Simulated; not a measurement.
# SiC (singlet): the correlation ladder at distance Si1–C2 = 5.643 Å, 6-31G

Aim: climb from Hartree-Fock through coupled cluster and multireference methods for SiC (singlet) at one geometry and basis, and see what each rung misses.

Program: an electronic-structure code, Gaussian basis. Level of theory: 6-31G, core rule «outside noble gas», up to 6 orbitals frozen. These are calculated values, not measurements.

Plan: UHF; CCSD(T) on RHF; CCSD(T) on UHF; BCCD(T) on RHF; CISD; CCSDT(Q) on RHF; CCSDT(Q) on UHF; CISDTQ; CCSDTQ on RHF; CASSCF and MRCISD+Q, 2 electrons in 2 orbitals; CASSCF and NEVPT2, 2 electrons in 2 orbitals; CASSCF and MRCISD+Q, 8 electrons in 8 orbitals; CASSCF and NEVPT2, 8 electrons in 8 orbitals; Full CI; Full CI in the symmetry of the determinant.

30 further runs of the same task are left out: 3 for a known fault of the program, 21 that didn't finish, 6 set aside as unsound or not needed.

## Step 1: The system

The geometry derives from a PBE0/def2-TZVP stationary point (not a proven minimum). One bond is set to the value named and the two fragments are kept rigid.

2 atoms, charge 0, spin multiplicity 1.

Atoms are counted from 1 here; the program's logs count them from 0.

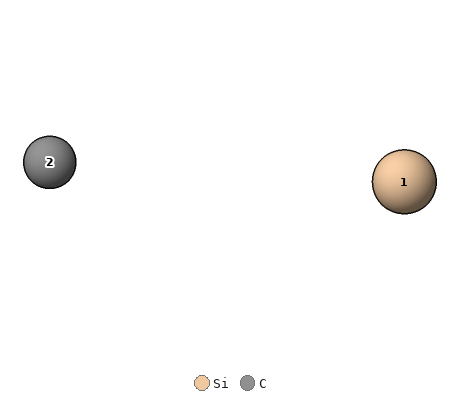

The structure; silicon light orange, carbon grey; atoms are numbered from 1 in the order of the file.

Geometry (Å):

```xyz
2
charge 0, multiplicity 1
Si    0.0000    0.0000    0.0000
C     0.0000    0.0000    5.6430
```

In the tables R marks a restricted determinant and U an unrestricted one; 'pair' is the active space of 2 electrons in 2 orbitals; 'valence' is the active space of 8 electrons in 8 orbitals; energies count from the table's Hartree-Fock row.

## Step 2: UHF

File in.yaml:

```yaml
crystal:
  periodic: [false, false, false]
  atoms:
    - {symbol: Si, position_ang: [0.000000, 0.000000, 0.000000]}
    - {symbol: C, position_ang: [0.000000, 0.000000, 5.643000]}
basis:
  gaussian: {orbitals: 6-31G}
magnetization: {spin_polarized: true, initial_magnetization: 0}
hamiltonian: {xc: hf}
output: {orbitals: {seedname: orbitals}}
```

Launch:

```bash
dft run in.yaml --threads 1 --pin off --events-out ev --progress --plain --max-ram 2393MiB
```

Output (excerpt; [...] marks lines left out):

```text
Functional definition: HF
  name "HF"
  cite "Fock, Z. Phys. 61, 126 (1930) doi:10.1007/BF01340294"
  parent pbe
[...]
267 factors; integrals over basis functions are off by at most 1.4e-4 eV
[...]
mean field -8884.69209899 eV, -326.5064123773 hartree, gradient 2.2e-6 eV, S^2 2.002049; 16 other end points of the search recorded, 0 dependent functions left out
reference -8884.69209899 eV, -326.5064123773 hartree; 10, 10 occupied and 12, 12 virtual orbitals, 267 factors
Total energy: -8884.69209899 eV, -326.5064123773 hartree
```

Wall time 1.1 s (1 thread of Arm Neoverse V2, shared host).

From the report: ⟨S²⟩ of the determinant 2.002 (pure singlet: 0.00). The determinant is far from a pure spin state, so its energy mixes those of several spin states (harmless only where they are near-degenerate, as at dissociation).

The unrestricted solution breaks the spin symmetry, so the restricted determinant is unstable here.

## Step 3: CCSD(T) on RHF

File in.yaml:

```yaml
crystal:
  periodic: [false, false, false]
  atoms:
    - {symbol: Si, position_ang: [0.000000, 0.000000, 0.000000]}
    - {symbol: C, position_ang: [0.000000, 0.000000, 5.643000]}
basis:
  gaussian: {orbitals: 6-31G}
magnetization: {spin_polarized: false}
correlation: {method: ccsd_t, electrons: outside_noble_gas}
```

Launched as before.

Output (excerpt; [...] marks lines left out):

```text
Functional definition: HF
  name "HF"
  cite "Fock, Z. Phys. 61, 126 (1930) doi:10.1007/BF01340294"
  parent pbe
[...]
267 factors; integrals over basis functions are off by at most 1.4e-4 eV
[...]
mean field -8880.65276450 eV, -326.3579695728 hartree, gradient 7.9e-6 eV, S^2 0.000000; 21 other end points of the search recorded, 0 dependent functions left out; unrestricted orbitals would lower it
[...]
determinant -8880.65276450 eV, -326.3579695728 hartree, with singles and doubles -8883.50179211 eV, -326.4626694063 hartree
determinant -8880.65121711 eV, -326.3579127073 hartree, with singles and doubles -8883.51090781 eV, -326.4630044020 hartree
determinant -8880.63376653 eV, -326.3572714103 hartree, with singles and doubles -8883.45463023 eV, -326.4609362390 hartree
determinant -8880.62731608 eV, -326.3570343605 hartree, with singles and doubles -8883.44975112 eV, -326.4607569352 hartree
[...]
determinant -8880.62731608 eV, -326.3570343605 hartree, with singles and doubles -8883.48211310 eV, -326.4619462162 hartree
determinant -8880.61197625 eV, -326.3564706323 hartree, with singles and doubles -8883.47303491 eV, -326.4616125985 hartree
[...]
unrestricted determinant -8883.31158715 eV, -326.4556795028 hartree, S^2 2.0000
6 core orbitals not correlated: weight in the atoms' cores, before any rotation towards them, 1.000 or more for the frozen orbitals, at most 0.000 for the correlated occupied ones
reference -8880.65276450 eV, -326.3579695728 hartree; 4, 4 occupied and 12, 12 virtual orbitals, 267 factors
second order -1.65257581 eV of doubles, -0.00000000 eV of singles
cycle   1  -2.84618851 eV  change   -2.7e-6 eV  update   8.5e-6
[...]
cycle   9  -2.84620742 eV  change   -6.5e-6 eV  update   4.0e-6
perturbative correction -0.07525543 eV, -0.0027655861 hartree
WARN: in the space of 8 natural orbitals, full CI finds another state of this spin 2.795 eV below this run's state, or below the method's energy where it doesn't find this run's state
Total energy: -8883.57422735 eV, -326.4653313523 hartree
```

It took 1.3 s on 1 thread of Arm Neoverse V2, shared host.

From the report: correlation -2.9215 eV; T1 0.002; largest double amplitude 0.35. The report marks this result as in doubt.

## Step 4: CCSD(T) on UHF

Changes to in.yaml since step 3:

```diff
@@ -7,3 +7,3 @@
   gaussian: {orbitals: 6-31G}
-magnetization: {spin_polarized: false}
+magnetization: {spin_polarized: true, initial_magnetization: 0}
 correlation: {method: ccsd_t, electrons: outside_noble_gas}
```

Launched as before.

Output (excerpt; [...] marks lines left out):

```text
Functional definition: HF
  name "HF"
  cite "Fock, Z. Phys. 61, 126 (1930) doi:10.1007/BF01340294"
  parent pbe
[...]
267 factors; integrals over basis functions are off by at most 1.4e-4 eV
[...]
mean field -8884.69209899 eV, -326.5064123773 hartree, gradient 5.1e-11 eV, S^2 2.002049; 59 other end points of the search recorded, 0 dependent functions left out
determinant -8884.69209899 eV, -326.5064123773 hartree, with singles and doubles -8886.33723816 eV, -326.5668701267 hartree
determinant -8884.69151435 eV, -326.5063908922 hartree, with singles and doubles -8886.33661826 eV, -326.5668473457 hartree
determinant -8884.68845552 eV, -326.5062784821 hartree, with singles and doubles -8886.33383032 eV, -326.5667448909 hartree
determinant -8884.68841533 eV, -326.5062770054 hartree, with singles and doubles -8886.33379063 eV, -326.5667434321 hartree
[...]
determinant -8883.30159985 eV, -326.4553124765 hartree, with singles and doubles -8886.08909691 eV, -326.5577511041 hartree
determinant -8883.30158864 eV, -326.4553120645 hartree, with singles and doubles -8886.08909669 eV, -326.5577510960 hartree
determinant -8883.30157640 eV, -326.4553116146 hartree, with singles and doubles -8886.08909238 eV, -326.5577509374 hartree
determinant -8880.65121711 eV, -326.3579127073 hartree, with singles and doubles -8883.50662407 eV, -326.4628469774 hartree
6 core orbitals not correlated: weight in the atoms' cores, before any rotation towards them, 1.000 or more for the frozen orbitals, at most 0.000 for the correlated occupied ones
reference -8884.69209899 eV, -326.5064123773 hartree; 4, 4 occupied and 12, 12 virtual orbitals, 267 factors
second order -1.03329448 eV of doubles, -0.00000000 eV of singles
cycle   1  -1.64537561 eV  change   -8.7e-7 eV  update   4.9e-6
perturbative correction -0.01241301 eV, -0.0004561696 hartree
Total energy: -8886.34988761 eV, -326.5673349854 hartree
```

Run time: 7 s. Hardware: 1 thread of Arm Neoverse V2, shared host.

From the report: ⟨S²⟩ of the determinant 2.002 (pure singlet: 0.00); correlation -1.6578 eV; T1 0.004; largest double amplitude 0.13. The determinant is far from a pure spin state, so its energy mixes those of several spin states (harmless only where they are near-degenerate, as at dissociation).

## Step 5: BCCD(T) on RHF

File in.yaml:

```yaml
crystal:
  periodic: [false, false, false]
  atoms:
    - {symbol: Si, position_ang: [0.000000, 0.000000, 0.000000]}
    - {symbol: C, position_ang: [0.000000, 0.000000, 5.643000]}
basis:
  gaussian: {orbitals: 6-31G}
magnetization: {spin_polarized: false}
correlation: {method: bccd_t, electrons: outside_noble_gas}
```

Same command.

Output (excerpt; [...] marks lines left out):

```text
Functional definition: HF
  name "HF"
  cite "Fock, Z. Phys. 61, 126 (1930) doi:10.1007/BF01340294"
  parent pbe
[...]
267 factors; integrals over basis functions are off by at most 1.4e-4 eV
[...]
mean field -8880.65276450 eV, -326.3579695728 hartree, gradient 7.9e-6 eV, S^2 0.000000; 21 other end points of the search recorded, 0 dependent functions left out; unrestricted orbitals would lower it
[...]
determinant -8880.65276450 eV, -326.3579695728 hartree, with singles and doubles -8883.50179211 eV, -326.4626694063 hartree
determinant -8880.65121711 eV, -326.3579127073 hartree, with singles and doubles -8883.51090781 eV, -326.4630044020 hartree
determinant -8880.63376653 eV, -326.3572714103 hartree, with singles and doubles -8883.45463023 eV, -326.4609362390 hartree
determinant -8880.62731608 eV, -326.3570343605 hartree, with singles and doubles -8883.44975112 eV, -326.4607569352 hartree
[...]
determinant -8880.62731608 eV, -326.3570343605 hartree, with singles and doubles -8883.48211310 eV, -326.4619462162 hartree
determinant -8880.61197625 eV, -326.3564706323 hartree, with singles and doubles -8883.47303491 eV, -326.4616125985 hartree
[...]
unrestricted determinant -8883.31158715 eV, -326.4556795028 hartree, S^2 2.0000
6 core orbitals not correlated: weight in the atoms' cores, before any rotation towards them, 1.000 or more for the frozen orbitals, at most 0.000 for the correlated occupied ones
reference -8880.65276450 eV, -326.3579695728 hartree; 4, 4 occupied and 12, 12 virtual orbitals, 267 factors
second order -1.65257581 eV of doubles, -0.00000000 eV of singles
cycle   1  -2.84609768 eV  change    8.8e-5 eV  update   5.0e-4
[...]
cycle  12  -2.84606081 eV  change    2.9e-6 eV  update   4.1e-6
perturbative correction -0.07517256 eV, -0.0027625408 hartree
WARN: in the space of 8 natural orbitals, full CI finds another state of this spin 2.795 eV below this run's state, or below the method's energy where it doesn't find this run's state
Total energy: -8883.57399788 eV, -326.4653229192 hartree
```

Wall time 1.3 s (1 thread of Arm Neoverse V2, shared host).

From the report: correlation -2.9212 eV; largest double amplitude 0.35. The report marks this result as in doubt.

## Step 6: CISD

Changes to in.yaml since step 5:

```diff
@@ -7,3 +7,2 @@
   gaussian: {orbitals: 6-31G}
-magnetization: {spin_polarized: false}
-correlation: {method: bccd_t, electrons: outside_noble_gas}
+correlation: {active_space: {ras: {orbitals: [4, 0, 12], electrons: 8, max_holes: 2, max_particles: 2}, fixed_orbitals: true}}
```

Same command.

Output (excerpt; [...] marks lines left out):

```text
Functional definition: HF
  name "HF"
  cite "Fock, Z. Phys. 61, 126 (1930) doi:10.1007/BF01340294"
  parent pbe
[...]
267 factors; integrals over basis functions are off by at most 1.4e-4 eV
[...]
mean field -8880.65276450 eV, -326.3579695728 hartree, gradient 7.9e-6 eV, S^2 0.000000; 19 other end points of the search recorded, 0 dependent functions left out
reference -8880.65276450 eV, -326.3579695728 hartree; 10, 10 occupied and 12, 12 virtual orbitals, 267 factors
state -8884.64004807 eV, -326.5044995412 hartree
Total energy: -8884.64004807 eV, -326.5044995412 hartree
```

It took 0.39 s on 1 thread of Arm Neoverse V2, shared host.

From the report: 832 determinants.

## Step 7: CCSDT(Q) on RHF

File in.yaml:

```yaml
crystal:
  periodic: [false, false, false]
  atoms:
    - {symbol: Si, position_ang: [0.000000, 0.000000, 0.000000]}
    - {symbol: C, position_ang: [0.000000, 0.000000, 5.643000]}
basis:
  gaussian: {orbitals: 6-31G}
magnetization: {spin_polarized: false}
correlation: {method: ccsdt_q, electrons: outside_noble_gas}
```

Same command.

Output:

```text
Functional definition: HF
  name "HF"
  cite "Fock, Z. Phys. 61, 126 (1930) doi:10.1007/BF01340294"
  parent pbe
  exchange = exact_x
  correlation = 0
425 factors; integrals over basis functions are off by at most 4.7e-8 eV
mean field evaluation 1: about -8866.5006 eV, gradient 3.8e1 eV
mean field evaluation 2: about -8866.5006 eV, gradient 3.8e1 eV
mean field evaluation 4: about -8857.2166 eV, gradient 4.8e1 eV
mean field evaluation 8: about -8880.4251 eV, gradient 3.7e0 eV
mean field evaluation 16: about -8866.5341 eV, gradient 3.8e1 eV
mean field evaluation 32: about -8880.6548 eV, gradient 5.6e-1 eV
mean field evaluation 64: about -8880.6529 eV, gradient 5.9e-1 eV
mean field evaluation 96: about -8880.6356 eV, gradient 2.0e-2 eV
mean field evaluation 128: about -8880.6466 eV, gradient 3.0e-2 eV
mean field evaluation 160: about -8880.6504 eV, gradient 4.5e-1 eV
mean field evaluation 192: about -8880.6524 eV, gradient 6.0e-3 eV
mean field evaluation 224: about -8880.6512 eV, gradient 4.5e-2 eV
mean field evaluation 256: about -8880.6362 eV, gradient 1.6e0 eV
mean field evaluation 288: about -8880.6308 eV, gradient 9.2e-1 eV
mean field evaluation 320: about -8880.6026 eV, gradient 2.2e0 eV
mean field evaluation 352: about -8880.6508 eV, gradient 2.7e-1 eV
mean field evaluation 384: about -8880.6528 eV, gradient 2.0e-3 eV
mean field evaluation 416: about -8852.1664 eV, gradient 1.9e-4 eV
mean field evaluation 448: about -8864.0652 eV, gradient 1.2e0 eV
mean field evaluation 480: about -8864.6374 eV, gradient 4.0e-3 eV
mean field evaluation 512: about -8880.6512 eV, gradient 9.8e-4 eV
mean field evaluation 544: about -8880.6512 eV, gradient 6.4e-2 eV
mean field evaluation 576: about -8880.6273 eV, gradient 9.3e-4 eV
mean field evaluation 608: about -8880.6337 eV, gradient 6.2e-2 eV
mean field -8880.65276890 eV, -326.3579697344 hartree, gradient 8.1e-6 eV, S^2 0.000000; 21 other end points of the search recorded, 0 dependent functions left out; unrestricted orbitals would lower it
[... 21 lines left out ...]
determinant -8880.65276890 eV, -326.3579697344 hartree, with singles and doubles -8883.50185967 eV, -326.4626718891 hartree
determinant -8880.65122348 eV, -326.3579129414 hartree, with singles and doubles -8883.51092755 eV, -326.4630051273 hartree
determinant -8880.63376907 eV, -326.3572715036 hartree, with singles and doubles -8883.45465634 eV, -326.4609371988 hartree
determinant -8880.62731878 eV, -326.3570344597 hartree, with singles and doubles -8883.44977293 eV, -326.4607577367 hartree
determinant -8880.61199852 eV, -326.3564714504 hartree, with singles and doubles -8883.44241916 eV, -326.4604874906 hartree
determinant -8880.65276890 eV, -326.3579697344 hartree, with singles and doubles -8883.49899588 eV, -326.4625666466 hartree
determinant -8880.65122348 eV, -326.3579129414 hartree, with singles and doubles -8883.49701595 eV, -326.4624938856 hartree
determinant -8880.63376907 eV, -326.3572715036 hartree, with singles and doubles -8883.48626399 eV, -326.4620987585 hartree
determinant -8880.62731878 eV, -326.3570344597 hartree, with singles and doubles -8883.48211177 eV, -326.4619461672 hartree
determinant -8880.61199852 eV, -326.3564714504 hartree, with singles and doubles -8883.47305493 eV, -326.4616133344 hartree
determinant -8874.21514672 eV, -326.1213914829 hartree, with singles and doubles -8882.26354894 eV, -326.4171648090 hartree
determinant -8874.21514672 eV, -326.1213914829 hartree, with singles and doubles -8886.59799308 eV, -326.5764526931 hartree
unrestricted determinant -8884.69210230 eV, -326.5064124991 hartree, S^2 2.0020
6 core orbitals not correlated: weight in the atoms' cores, before any rotation towards them, 1.000 or more for the frozen orbitals, at most 0.000 for the correlated occupied ones
[... 1 line left out ...]
second order -1.65259709 eV of doubles, -0.00000000 eV of singles
[... 329 lines left out ...]
the amplitudes didn't converge, or were refused; trying again from the screening CCSD amplitudes
[... 322 lines left out ...]
Error: not converged in 300 cycles: update norm 1.606e-3, energy change -1.149e-5 eV, smallest ratio of the change in the update to the step in singles and doubles: 4.9e-3
```

Wall time 7.5 s (1 thread of Arm Neoverse V2, shared host).

The run did not converge; it gives no energy for the table.

## Step 8: CCSDT(Q) on UHF

Changes to in.yaml since step 7:

```diff
@@ -7,3 +7,3 @@
   gaussian: {orbitals: 6-31G}
-magnetization: {spin_polarized: false}
+magnetization: {spin_polarized: true, initial_magnetization: 0}
 correlation: {method: ccsdt_q, electrons: outside_noble_gas}
```

Launched as before.

Output (excerpt; [...] marks lines left out):

```text
Functional definition: HF
  name "HF"
  cite "Fock, Z. Phys. 61, 126 (1930) doi:10.1007/BF01340294"
  parent pbe
[...]
425 factors; integrals over basis functions are off by at most 4.7e-8 eV
[...]
mean field -8884.69210325 eV, -326.5064125337 hartree, gradient 3.1e-11 eV, S^2 2.002049; 58 other end points of the search recorded, 0 dependent functions left out
determinant -8884.69210325 eV, -326.5064125337 hartree, with singles and doubles -8886.33723501 eV, -326.5668700109 hartree
determinant -8884.69151903 eV, -326.5063910641 hartree, with singles and doubles -8886.33661591 eV, -326.5668472594 hartree
determinant -8884.68846056 eV, -326.5062786675 hartree, with singles and doubles -8886.33382777 eV, -326.5667447971 hartree
determinant -8884.68701975 eV, -326.5062257186 hartree, with singles and doubles -8886.33240610 eV, -326.5666925519 hartree
[...]
determinant -8883.30160338 eV, -326.4553126060 hartree, with singles and doubles -8886.08909930 eV, -326.5577511917 hartree
determinant -8883.30158119 eV, -326.4553117907 hartree, with singles and doubles -8886.08909539 eV, -326.5577510479 hartree
determinant -8880.65122348 eV, -326.3579129414 hartree, with singles and doubles -8883.50665180 eV, -326.4628479964 hartree
6 core orbitals not correlated: weight in the atoms' cores, before any rotation towards them, 1.000 or more for the frozen orbitals, at most 0.000 for the correlated occupied ones
reference -8884.69210325 eV, -326.5064125337 hartree; 4, 4 occupied and 12, 12 virtual orbitals, 425 factors
second order -1.03331003 eV of doubles, -0.00000000 eV of singles
cycle   1  -1.39477244 eV  change   -3.6e-1 eV  update   5.9e-2
[...]
cycle 113  -1.66322017 eV  change    1.7e-9 eV  update   5.7e-7
perturbative correction -0.00016636 eV, -0.0000061138 hartree
Total energy: -8886.35548978 eV, -326.5675408612 hartree
```

Run time: 13 s. Hardware: 1 thread of Arm Neoverse V2, shared host.

From the report: ⟨S²⟩ of the determinant 2.002 (pure singlet: 0.00); correlation -1.6634 eV; T1 0.004; largest double amplitude 0.14. The determinant is far from a pure spin state, so its energy mixes those of several spin states (harmless only where they are near-degenerate, as at dissociation).

## Step 9: CISDTQ

File in.yaml:

```yaml
crystal:
  periodic: [false, false, false]
  atoms:
    - {symbol: Si, position_ang: [0.000000, 0.000000, 0.000000]}
    - {symbol: C, position_ang: [0.000000, 0.000000, 5.643000]}
basis:
  gaussian: {orbitals: 6-31G}
correlation: {active_space: {ras: {orbitals: [4, 0, 12], electrons: 8, max_holes: 4, max_particles: 4}, fixed_orbitals: true}}
```

The command is unchanged.

Output (excerpt; [...] marks lines left out):

```text
Functional definition: HF
  name "HF"
  cite "Fock, Z. Phys. 61, 126 (1930) doi:10.1007/BF01340294"
  parent pbe
[...]
267 factors; integrals over basis functions are off by at most 1.4e-4 eV
[...]
mean field -8880.65276450 eV, -326.3579695728 hartree, gradient 7.9e-6 eV, S^2 0.000000; 19 other end points of the search recorded, 0 dependent functions left out
reference -8880.65276450 eV, -326.3579695728 hartree; 10, 10 occupied and 12, 12 virtual orbitals, 267 factors
state -8886.29477699 eV, -326.5653097075 hartree
Total energy: -8886.29477699 eV, -326.5653097075 hartree
```

Run time: 1.7 s. Hardware: 1 thread of Arm Neoverse V2, shared host.

From the report: 71,048 determinants.

(Continued in part 2 of 2.)
